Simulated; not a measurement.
# How fast a defect catches an electron: Al_i in SrAl₂S₄

An Al interstitial, placed in a void with 6 neighbours (Al_i) in SrAl₂S₄ (Cccm), in a supercell of 56 atoms. It takes up an electron and goes from charge +2 to +1, without light: the energy goes into the lattice (PBEsol curves).

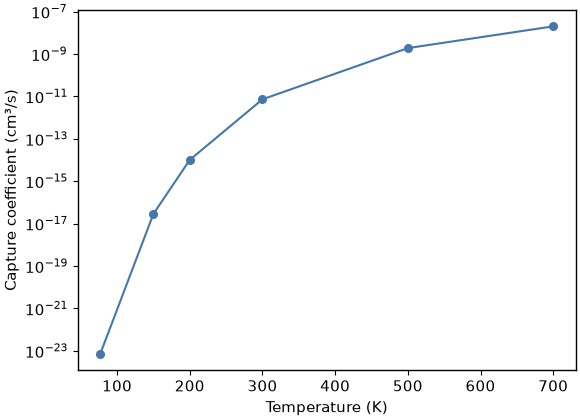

At 300 K the coefficient is 7.3 × 10⁻¹² cm³/s. With 1 × 10¹⁵ such defects per cm³ a free electron would last about 0.00014 s if nothing else caught it; capture with light isn't counted. From 77 to 700 K it changes by a factor of 2.7 × 10¹⁵, upwards, as is usual for capture by vibrations. The rate allows for one effective coordinate of the defect and for a long-range polar vibration of the host, which can carry much of it. In PBEsol each capture sets 3.10 eV free, which goes into vibrations; as the gap is too small there, the true figure may well be larger. Such rates depend exponentially on the curves, so errors of a power of ten or more are common, and a semilocal functional misplaces the level. Whether SrAl₂S₄ takes this structure at room conditions isn't tested here.

Unless a measurement is named, the values are calculated.

Wall times in the study that this comes from, which may hold more runs than are used here, all on 4 threads of Arm Neoverse V2, shared host:

| run | level | formula | atoms | charge | k-mesh | cutoff | runs | wall time |
| --- | --- | --- | --- | --- | --- | --- | --- | --- |
| relaxation of atoms | PBEsol | Sr8Al17S32 | 57 | +1 | 1×1×1 | 420 eV | 1 | 52 s |
| relaxation of atoms | PBEsol, spin-polarised | Sr8Al17S32 | 57 | +2 | 1×1×1 | 420 eV | 1 | 2.3 min |
| relaxation of atoms | PBEsol | SrAl2S4 | 28 | 0 | 1×1×2 | 420 eV | 1 | 7 s |
| SCF, from a saved state | PBEsol | Sr8Al17S32 | 57 | +1 | 1×1×1 | 420 eV | 6 | 4.6 to 10 s each |
| SCF, from a saved state | PBEsol, spin-polarised | Sr8Al17S32 | 57 | 0 | 1×1×1 | 420 eV | 2 | 20 to 25 s each |
| SCF and fields at the nuclei, from a saved state | PBEsol, spin-polarised | Sr8Al17S32 | 57 | +2 | 1×1×1 | 420 eV | 1 | 18 s |
| SCF | PBEsol | SrAl2S4 | 28 | 0 | 1×1×2 | 420 eV | 1 | 4.7 s |
| SCF and bands | PBEsol | SrAl2S4 | 14 | 0 | 6×6×3 | 420 eV | 2 | 39 to 53 s each |
| SCF, from a saved state | PBEsol, spin-polarised | Sr8Al17S32 | 57 | +2 | 1×1×1 | 420 eV | 5 | 8.7 to 23 s each |
| SCF | PBEsol | Sr8Al17S32 | 57 | +1 | 1×1×1 | 820 eV | 1 | 42 s |
| SCF, from a saved state | PBEsol | Sr8Al17S32 | 57 | +1 | 1×1×1 | 820 eV | 4 | 35 to 39 s each |
| SCF and states at listed k-points, from a saved state | PBEsol | SrAl2S4 | 14 | 0 | 6×6×3 | 420 eV | 1 | 6.5 s |
| capture-carriers (post-processing) | PBEsol | Sr8Al17S32 | 57 | +1 | – | – | 1 | 3.1 s |

Each time is that of one step. Some steps read the files of earlier runs, which need not all be listed here.
